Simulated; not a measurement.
# Sr_Al in AlN (P6_3mc), charge +1

One charge state (+1) of a substitutional impurity in AlN (P6_3mc), run in a cell of 72 host atoms with 1 Al taken out and 1 Sr put in.

Method: plane-wave PAW DFT, r2SCAN; relaxation and single points of a defect supercell at fixed charge in a uniform background.

## (1) Set-up

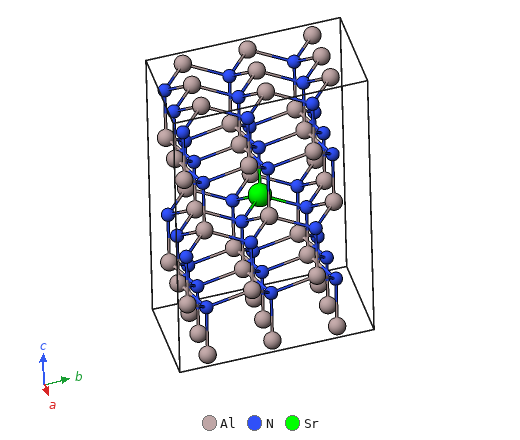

Start, viewed slightly off an axis; aluminium light grey, nitrogen blue, strontium green. Some periodic images of atoms are drawn too.

The cell holds 72 atoms: 35 Al, 36 N and 1 Sr. Its edges and angles: a = 9.320 Å, b = 9.320 Å, c = 9.956 Å, α = 90.0°, β = 90.0°, γ = 120.0°. It derives from AlN (space group P6_3mc). Nearest the centre at fractional (0.444, 0.556, 0.500): Sr34 at 0.00 Å, N11 at 1.89 Å, N43 at 1.89 Å, N35 at 1.89 Å, N40 at 1.90 Å, Al9 at 3.07 Å, Al13 at 3.07 Å, Al41 at 3.07 Å. The cell carries charge +1.

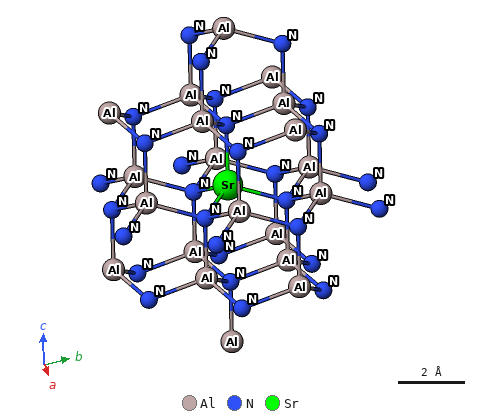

The atoms within 5 Å of the centre.

As a file:

```xyz
72
Lattice="9.3196 0.0000 0.0000 -4.6598 8.0710 0.0000 0.0000 0.0000 9.9565" Properties=species:S:1:pos:R:3 pbc="T T T"
Al    1.5533    0.8968    2.4852
Al    0.0000    1.7936    4.9743
N     1.5533    0.8968    4.3848
N     0.0000    1.7936    1.8957
Al    1.5533    0.8968    7.4634
Al    0.0000    1.7936    9.9525
N     1.5533    0.8968    9.3631
N     0.0000    1.7936    6.8739
Al    0.0000    3.5871    2.4852
Al   -1.5533    4.4839    4.9743
N     0.0000    3.5871    4.3848
N    -1.5533    4.4839    1.8957
Al    0.0000    3.5871    7.4634
Al   -1.5533    4.4839    9.9525
N     0.0000    3.5871    9.3631
N    -1.5533    4.4839    6.8739
Al   -1.5533    6.2774    2.4852
Al   -3.1065    7.1742    4.9743
N    -1.5533    6.2774    4.3848
N    -3.1065    7.1742    1.8957
Al   -1.5533    6.2774    7.4634
Al   -3.1065    7.1742    9.9525
N    -1.5533    6.2774    9.3631
N    -3.1065    7.1742    6.8739
Al    4.6598    0.8968    2.4852
Al    3.1065    1.7936    4.9743
N     4.6598    0.8968    4.3848
N     3.1065    1.7936    1.8957
Al    4.6598    0.8968    7.4634
Al    3.1065    1.7936    9.9525
N     4.6598    0.8968    9.3631
N     3.1065    1.7936    6.8739
Al    3.1065    3.5871    2.4852
Sr    1.5533    4.4839    4.9743
N     3.1065    3.5871    4.3848
N     1.5533    4.4839    1.8957
Al    3.1065    3.5871    7.4634
Al    1.5533    4.4839    9.9525
N     3.1065    3.5871    9.3631
N     1.5533    4.4839    6.8739
Al    1.5533    6.2774    2.4852
Al    0.0000    7.1742    4.9743
N     1.5533    6.2774    4.3848
N     0.0000    7.1742    1.8957
Al    1.5533    6.2774    7.4634
Al    0.0000    7.1742    9.9525
N     1.5533    6.2774    9.3631
N     0.0000    7.1742    6.8739
Al    7.7663    0.8968    2.4852
Al    6.2130    1.7936    4.9743
N     7.7663    0.8968    4.3848
N     6.2130    1.7936    1.8957
Al    7.7663    0.8968    7.4634
Al    6.2130    1.7936    9.9525
N     7.7663    0.8968    9.3631
N     6.2130    1.7936    6.8739
Al    6.2130    3.5871    2.4852
Al    4.6598    4.4839    4.9743
N     6.2130    3.5871    4.3848
N     4.6598    4.4839    1.8957
Al    6.2130    3.5871    7.4634
Al    4.6598    4.4839    9.9525
N     6.2130    3.5871    9.3631
N     4.6598    4.4839    6.8739
Al    4.6598    6.2774    2.4852
Al    3.1065    7.1742    4.9743
N     4.6598    6.2774    4.3848
N     3.1065    7.1742    1.8957
Al    4.6598    6.2774    7.4634
Al    3.1065    7.1742    9.9525
N     4.6598    6.2774    9.3631
N     3.1065    7.1742    6.8739
```

The host's dielectric constants go in as inputs: (4.49, 4.49, 4.72) for the electrons alone, (8.15, 8.15, 9.65) with the ions, computed on the host (DFPT, PBEsol, on the r2SCAN cell), and a cell off the functional's own equilibrium shifts the ionic part.

The cell's shortest repeat is 9.3 Å.

The run is spin-polarised, with the moment locked to 2 μB.

## (2) Relaxation, r2SCAN

Random displacements of about 0.05 Å break the site symmetry at the start, so that the relaxation can reach a distorted minimum if there is one. Forces are taken at one point at (¼, ¼, ¼). The cell holds 1 electron fewer than the neutral one, with a uniform background that keeps it neutral on the whole. The moment is locked at 2 μB to get this spin state; other moments, where tried, are runs of their own.

File qp1_M2.relax/input.yaml:

```yaml
crystal:
  lattice:
    - [9.31956554, 9.0e-08, 0.0]
    - [-4.65978284, 8.07098046, 0.0]
    - [0.0, 0.0, 9.95647772]
  atoms:
    - { symbol: Al, position: [0.22222222, 0.11111111, 0.24960167] }
    - { symbol: Al, position: [0.11111111, 0.22222222, 0.49960167] }
    - { symbol: "N", position: [0.22222222, 0.11111111, 0.44039833] }
    - { symbol: "N", position: [0.11111111, 0.22222222, 0.19039833] }
    - { symbol: Al, position: [0.22222222, 0.11111111, 0.74960167] }
    - { symbol: Al, position: [0.11111111, 0.22222222, 0.99960167] }
    - { symbol: "N", position: [0.22222222, 0.11111111, 0.94039833] }
    - { symbol: "N", position: [0.11111111, 0.22222222, 0.69039833] }
    - { symbol: Al, position: [0.22222222, 0.44444444, 0.24960167] }
    - { symbol: Al, position: [0.11111111, 0.55555556, 0.49960167] }
    - { symbol: "N", position: [0.22222222, 0.44444444, 0.44039833] }
    - { symbol: "N", position: [0.11111111, 0.55555556, 0.19039833] }
    - { symbol: Al, position: [0.22222222, 0.44444444, 0.74960167] }
    - { symbol: Al, position: [0.11111111, 0.55555556, 0.99960167] }
    - { symbol: "N", position: [0.22222222, 0.44444444, 0.94039833] }
    - { symbol: "N", position: [0.11111111, 0.55555556, 0.69039833] }
    - { symbol: Al, position: [0.22222222, 0.77777778, 0.24960167] }
    - { symbol: Al, position: [0.11111111, 0.88888889, 0.49960167] }
    - { symbol: "N", position: [0.22222222, 0.77777778, 0.44039833] }
    - { symbol: "N", position: [0.11111111, 0.88888889, 0.19039833] }
    - { symbol: Al, position: [0.22222222, 0.77777778, 0.74960167] }
    - { symbol: Al, position: [0.11111111, 0.88888889, 0.99960167] }
    - { symbol: "N", position: [0.22222222, 0.77777778, 0.94039833] }
    - { symbol: "N", position: [0.11111111, 0.88888889, 0.69039833] }
    - { symbol: Al, position: [0.55555556, 0.11111111, 0.24960167] }
    - { symbol: Al, position: [0.44444444, 0.22222222, 0.49960167] }
    - { symbol: "N", position: [0.55555556, 0.11111111, 0.44039833] }
    - { symbol: "N", position: [0.44444444, 0.22222222, 0.19039833] }
    - { symbol: Al, position: [0.55555556, 0.11111111, 0.74960167] }
    - { symbol: Al, position: [0.44444444, 0.22222222, 0.99960167] }
    - { symbol: "N", position: [0.55555556, 0.11111111, 0.94039833] }
    - { symbol: "N", position: [0.44444444, 0.22222222, 0.69039833] }
    - { symbol: Al, position: [0.55555556, 0.44444444, 0.24960167] }
    - { symbol: Sr, position: [0.44444444, 0.55555556, 0.49960167] }
    - { symbol: "N", position: [0.55555556, 0.44444444, 0.44039833] }
    - { symbol: "N", position: [0.44444444, 0.55555556, 0.19039833] }
    - { symbol: Al, position: [0.55555556, 0.44444444, 0.74960167] }
    - { symbol: Al, position: [0.44444444, 0.55555556, 0.99960167] }
    - { symbol: "N", position: [0.55555556, 0.44444444, 0.94039833] }
    - { symbol: "N", position: [0.44444444, 0.55555556, 0.69039833] }
    - { symbol: Al, position: [0.55555556, 0.77777778, 0.24960167] }
    - { symbol: Al, position: [0.44444444, 0.88888889, 0.49960167] }
    - { symbol: "N", position: [0.55555556, 0.77777778, 0.44039833] }
    - { symbol: "N", position: [0.44444444, 0.88888889, 0.19039833] }
    - { symbol: Al, position: [0.55555556, 0.77777778, 0.74960167] }
    - { symbol: Al, position: [0.44444444, 0.88888889, 0.99960167] }
    - { symbol: "N", position: [0.55555556, 0.77777778, 0.94039833] }
    - { symbol: "N", position: [0.44444444, 0.88888889, 0.69039833] }
    - { symbol: Al, position: [0.88888889, 0.11111111, 0.24960167] }
    - { symbol: Al, position: [0.77777778, 0.22222222, 0.49960167] }
    - { symbol: "N", position: [0.88888889, 0.11111111, 0.44039833] }
    - { symbol: "N", position: [0.77777778, 0.22222222, 0.19039833] }
    - { symbol: Al, position: [0.88888889, 0.11111111, 0.74960167] }
    - { symbol: Al, position: [0.77777778, 0.22222222, 0.99960167] }
    - { symbol: "N", position: [0.88888889, 0.11111111, 0.94039833] }
    - { symbol: "N", position: [0.77777778, 0.22222222, 0.69039833] }
    - { symbol: Al, position: [0.88888889, 0.44444444, 0.24960167] }
    - { symbol: Al, position: [0.77777778, 0.55555556, 0.49960167] }
    - { symbol: "N", position: [0.88888889, 0.44444444, 0.44039833] }
    - { symbol: "N", position: [0.77777778, 0.55555556, 0.19039833] }
    - { symbol: Al, position: [0.88888889, 0.44444444, 0.74960167] }
    - { symbol: Al, position: [0.77777778, 0.55555556, 0.99960167] }
    - { symbol: "N", position: [0.88888889, 0.44444444, 0.94039833] }
    - { symbol: "N", position: [0.77777778, 0.55555556, 0.69039833] }
    - { symbol: Al, position: [0.88888889, 0.77777778, 0.24960167] }
    - { symbol: Al, position: [0.77777778, 0.88888889, 0.49960167] }
    - { symbol: "N", position: [0.88888889, 0.77777778, 0.44039833] }
    - { symbol: "N", position: [0.77777778, 0.88888889, 0.19039833] }
    - { symbol: Al, position: [0.88888889, 0.77777778, 0.74960167] }
    - { symbol: Al, position: [0.77777778, 0.88888889, 0.99960167] }
    - { symbol: "N", position: [0.88888889, 0.77777778, 0.94039833] }
    - { symbol: "N", position: [0.77777778, 0.88888889, 0.69039833] }
  host:
    repeats: [3, 3, 2]
    atoms:
      - { symbol: Al, position: [0.66666667, 0.33333333, 0.49920333] }
      - { symbol: Al, position: [0.33333333, 0.66666667, 0.99920333] }
      - { symbol: "N", position: [0.66666667, 0.33333333, 0.88079667] }
      - { symbol: "N", position: [0.33333333, 0.66666667, 0.38079667] }
total_charge: 1
basis:
  ecutwfc: 500
  xc_grid: 2
hamiltonian:
  xc: r2scan
  pseudopotentials: { kind: paw, paw: { folder: soft_1 } }
kpoints:
  mp_grid: { grid: [1, 1, 1], shift: [0.25, 0.25, 0.25] }
magnetization:
  spin_polarized: true
  initial_magnetization: 2
  spin_locking: { lock_magnetization: hard }
scf:
  occupations: { method: fixed }
  max_iter: 100
output:
  forces: true
  charged_corrections:
    epsilon: [4.49, 4.49, 4.72]
    static_epsilon: [8.15, 8.15, 9.65]
    defect_position: [0.444444, 0.555556, 0.499602]
relax:
  f_tol: 0.02
  max_steps: 80
  random_displacement: { amplitude: 0.05, seed: 182 }
checkpoint:
  write: "../qp1_M2.relax.run"
  compress: false
  write_wavefunctions: true
  write_every: 100000
```

Started as:

```sh
> dft run input.yaml --threads 4 --pin off --max-ram 7536MiB --backend cpu --events-out ev --progress --plain --runs-dir out
```

Numbers of over 12 decimals in the logs are rounded to 6 here.

The program printed:

```text
[... repeated set-up lines and file paths are left out, and long positions are rounded to six places ...]
Warning: This run holds its total moment fixed (magnetization.spin_locking.lock_magnetization: hard) and mixes its density by anderson or broyden (scf.mixing.algorithm, typed or taken by auto). [...]
Engine: dft, aarch64-unknown-linux-gnu
Pseudopotentials: kind: paw
Pseudopotential: Al, paw, valence charge 3, recommended cutoff 500 eV (meta_gga), soft_1/Al.paw
Pseudopotential: N, paw, valence charge 5, recommended cutoff 500 eV (meta_gga), soft_1/N.paw
Pseudopotential: Sr, paw, valence charge 10, recommended cutoff 500 eV (meta_gga), soft_1/Sr.paw
Functional definition: r2SCAN
  parameter k0 = 0.174
  parameter k1 = 0.065
  parameter a1 = 4.9479
  exchange = r2scan_x(k0 = k0, k1 = k1, a1 = a1)
  correlation = r2scan_c
Crystal: 72 atoms, lattice volume = 748.907 Å³
Basis set: ecut = 500 eV, 18913 PW (Γ), exchange–correlation on 144×144×150 points (8 copies of the dense FFT grid, shifted against one another)
Bands: 220, of which v1, the nominal top of the filled ones, is band 147 counted from 1 (146 counted from 0)
Symmetry: 1 space group operations
k-points: 1
Non-local potential: Al, projectors of the file, l = 0: 2, l = 1: 2, l = 2: 1
Non-local potential: N, projectors of the file, l = 0: 2, l = 1: 2, l = 2: 1
Non-local potential: Sr, projectors of the file, l = 0: 3, l = 1: 2, l = 2: 2
PAW form: soft (Blöchl's): semilocal exchange-correlation on the pseudo side does not see the compensation charge
PAW frozen core: Al, regenerated for the run's functional (the file was generated under x = pbe(κ = 0.804, μ = 0.219515), c = pbe(β = 0.066725))
PAW frozen core: N, regenerated for the run's functional (the file was generated under x = pbe(κ = 0.804, μ = 0.219515), c = pbe(β = 0.066725))
PAW frozen core: Sr, regenerated for the run's functional (the file was generated under x = pbe(κ = 0.804, μ = 0.219515), c = pbe(β = 0.066725))
PAW one-centre angular grid: Al, 302 points (default); XC on 160 Gauss nodes
PAW one-centre angular grid: N, 302 points (default); XC on 160 Gauss nodes
PAW one-centre angular grid: Sr, 302 points (default); XC on 160 Gauss nodes
Initial density: superposition of atomic densities (chi_scale 0.1, normalization cell, long waves kept (reshape's long-wave potential 0.29 eV rms))
Starting moments: Σ|m| = 2 μB on 72 of 72 sites
Initial wavefunctions: pseudopotential atomic-orbital guess
Functional: x = r2scan, c = r2scan; τ floored in thin density (d = 2e-4 eV/Å³)
SCF iter   1: F=—  HF=-36479.983090 eV  |F-HF|=—  |Δ(HF+E_count)|=         —  Δρ=7.03e-2 (↑7.03e-2 ↓6.85e-2)  dr2=2.01e2  dr2_τ=5.14e0  dr2_m=1.39e-1  M=2.000 μB ∫|m|=2.007 μB  β_m=1.20  ethr=3.10e-3  ⟨swp⟩=7.0  Hψ=1752  notcnv=0  defer=140
preconditioner: auto → Resta (q_TF=auto, 2.335 Å⁻¹)  ε∞=3.3  [insulator: Δε(μ)=0.036 eV  Ē_g=15.279 eV  n_scr=156 (ndim 8)  ℏωp=23.2 eV  f_vac=0.000  ε∞_Penn≈3.3]
spin=Collinear: Resta preconditioning applied to the charge; magnetization (m = ρ↑ − ρ↓) channel mixes plain (no charge-response kernel on spin).
SCF iter   2: F=—  HF=-36439.450981 eV  |F-HF|=—  |Δ(HF+E_count)|=    4.05e1  Δρ=3.66e-2 (↑3.66e-2 ↓3.59e-2)  dr2=5.83e1  dr2_τ=3.99e-1  dr2_m=5.58e-2  M=2.000 μB ∫|m|=2.288 μB  β_m=1.20  ethr=3.10e-3  ⟨swp⟩=3.5  Hψ=774  notcnv=0  defer=142  κ⁻¹=1.0e0(r=1)
SCF iter   3: F=—  HF=-36433.645058 eV  |F-HF|=—  |Δ(HF+E_count)|=    5.81e0  Δρ=2.33e-2 (↑1.81e-2 ↓2.33e-2)  dr2=8.73e0  dr2_τ=1.37e-1  dr2_m=3.55e-1  M=2.000 μB ∫|m|=2.565 μB  β_m=1.20  ethr=3.10e-3  ⟨swp⟩=3.0  Hψ=769  notcnv=0  defer=141  κ⁻¹=9.2e-2(r=2)
SCF iter   4: F=—  HF=-36434.008435 eV  |F-HF|=—  |Δ(HF+E_count)|=   3.63e-1  Δρ=1.51e-2 (↑1.43e-2 ↓1.51e-2)  dr2=4.39e0  dr2_τ=4.43e-2  dr2_m=1.37e-2  M=2.000 μB ∫|m|=2.314 μB  β_m=1.20  ethr=2.97e-3  ⟨swp⟩=2.0  Hψ=718  notcnv=0  defer=138  κ⁻¹=1.2e-2(r=3)
[...]
Magnetization: 2.0000 μB (148.0000 up, 146.0000 down)
Absolute magnetization: 2.2421 μB (∫|ρ↑−ρ↓|, with the PAW one-centre terms)
Spin contamination: 0.0135 ħ² per cell (⟨S²⟩ above its minimum at these occupations)
Per-site moments (μB) at R_I (Å): [(1.3648645954899774e-5, 0.773037), (-0.000268151, 0.765975), (0.00576899, 0.773067), [... 69 left out ...]
Free energy (F): -36442.566683 eV
Harris-Foulkes:  -36442.566683 eV  (|F-HF|=3.66e-9)
Internal energy: -36442.566683 eV  (E = F + TS)
E sigma→0 (E₀):  -36442.566683 eV
Fermi energy:    7.493995 (↑ 7.442117, ↓ 7.493995) eV
--- Per-component energies (eV) ---
  E_band       = 375.377106
  E_kinetic    = 5896.160684
  E_local      = -8120.767487  (includes V_loc(G=0)·N_el)
  E_nonlocal   = 1799.161684
  E_hartree    = 2936.422848
  E_xc         = -3593.201330
  E_vxc        = -4377.699000  (∫ρ·V_xc dr)
  E_paw        = -24017.867130  (= ΣΔE_a)
  E_vpaw       = -927.770074  (= ΣTr[D̂ρ^β])
  E_aug_tail   = 0.000333  (compensation charges beyond the density's cutoff)
  E_vtau       = 233.445189  (kinetic-family band-sum trace: ∫τ·v_τ [+ j·A + Jᵃ·Aᵃ] dr)
  E_ewald      = -11339.162132
  E_core_change = -3.314153  (= ΣΔE_core)
  E_smearing   = -0.000000  (= −TS)
  E_closure    = -0.000000  (closes the sum)
  E_deformation_potential = 17.629456  (in the stress; not in F)
  Σ components = -36442.566683   (vs F -36442.566683, Δ=0.00e0)
--- Forces (eV/Å), atoms counted from 1 ---
  atom   1  Al     0.00186562    -0.00186308     0.00161841
  atom   2  Al    -0.00395733     0.00226565     0.00230970
  [... 6 atoms left out ...]
  atom   9  Al     0.00010074     0.00144608    -0.00102218
  [... 1 atom left out ...]
  atom  11  N      0.00599896    -0.00341177     0.00567823
  [... 1 atom left out ...]
  atom  13  Al     0.00237737    -0.00107674    -0.00321773
  [... 20 atoms left out ...]
  atom  34  Sr    -0.00146889     0.00145266     0.00828366
  atom  35  N     -0.00538702    -0.00099804    -0.00186790
  [... 1 atom left out ...]
  atom  37  Al     0.00135994    -0.00110998    -0.00225762
  [... 2 atoms left out ...]
  atom  40  N     -0.00358949     0.00295924    -0.00477522
  atom  41  Al    -0.00088731    -0.00140422    -0.00438143
  [... 1 atom left out ...]
  atom  43  N      0.00410656     0.00259373     0.00286954
  [... 1 atom left out ...]
  atom  45  Al     0.00026132    -0.00234336    -0.00055574
  [... 27 atoms left out ...]
  max |Σ_I F_I| component: 2.07e-2 eV/Å
--- Charged-cell corrections in eV (Makov–Payne, q = +1.000 e, ε = [8.150, 8.150, 9.650]) ---
  F (periodic)     = -36442.566683  (uncorrected; the corrections below are reported, never added to it)
  E_corr1          = +0.262777  (monopole, q²α_M/2ε̄L, of the cell on which ε is isotropic)
  F Makov-Payne    = -36442.303905  (F + E_corr1; no measured alignment; for a localised charge, not one spread in a band: unchecked)
  no potential alignment in this run, which stands beside a crystal: run the host's input off dft write-host-input, and read the two finished runs by dft place-levels (neither reads a slab, a wire or a sheet, whose cell leaves a vacuum)
--- Band table (eV) ---
  k-point 0 ↑: bands = ["-26.3022", "-9.4462", "-9.1670", "-8.7871", [... 212 left out ...] "18.1502", "18.2214", "18.2819", "18.4627"]
  k-point 0 ↓: bands = ["-26.2060", "-8.9834", "-8.8487", "-8.6548", [... 212 left out ...] "18.1725", "18.2538", "18.3188", "18.4889"]
--- Relaxed structure (13 steps of the walk, 13 accepted, 0 SCFs on fresh bases) ---
  F+E_penalty+E_count = -36442.56668285 eV   max|allowed force component| = 1.138e-2 eV/Å
  atoms:
    - { symbol: Al, position: [0.221837, 0.110471, 0.248555] }
    - { symbol: Al, position: [0.103668, 0.212369, 0.502419] }
    [... 6 atoms left out ...]
    - { symbol: Al, position: [0.212757, 0.439810, 0.235304] }
    [... 1 atom left out ...]
    - { symbol: N, position: [0.169873, 0.419061, 0.424065] }
    [... 1 atom left out ...]
    - { symbol: Al, position: [0.219745, 0.442801, 0.760582] }
    [... 20 atoms left out ...]
    - { symbol: Sr, position: [0.440409, 0.558925, 0.493276] }
    - { symbol: N, position: [0.575474, 0.423924, 0.427872] }
    [... 1 atom left out ...]
    - { symbol: Al, position: [0.556490, 0.442738, 0.759141] }
    [... 2 atoms left out ...]
    - { symbol: N, position: [0.444266, 0.554857, 0.726670] }
    - { symbol: Al, position: [0.559380, 0.786408, 0.235308] }
    [... 1 atom left out ...]
    - { symbol: N, position: [0.580226, 0.829275, 0.424056] }
    [... 1 atom left out ...]
    - { symbol: Al, position: [0.556424, 0.779445, 0.760488] }
    [... 27 atoms left out ...]
[key lines of the parts left out:]
SCF converged after 2 iterations
```

It took 8.2 min on 4 threads of Arm Neoverse V1, shared host; peak memory 2.7 GiB; 32 min of CPU time.

(Part 1 of 2 ends here.)

[Logs are printed without paths, hosts, clocks, repeated set-up lines and the standing remarks that a program may print on its own settings, such as how far it seeks lower states.]

[Hosts, paths, dates, database ids (printed as entryN), source tags and the programs' standing remarks are cut or masked in the printed files.]

[A defect's name tells the site on which it was built; relaxed atoms can leave that site.]

[For some hosts the program warned that the k-mesh of the response run may be too coarse for force constants and the static dielectric constant; such warnings are not shown here.]
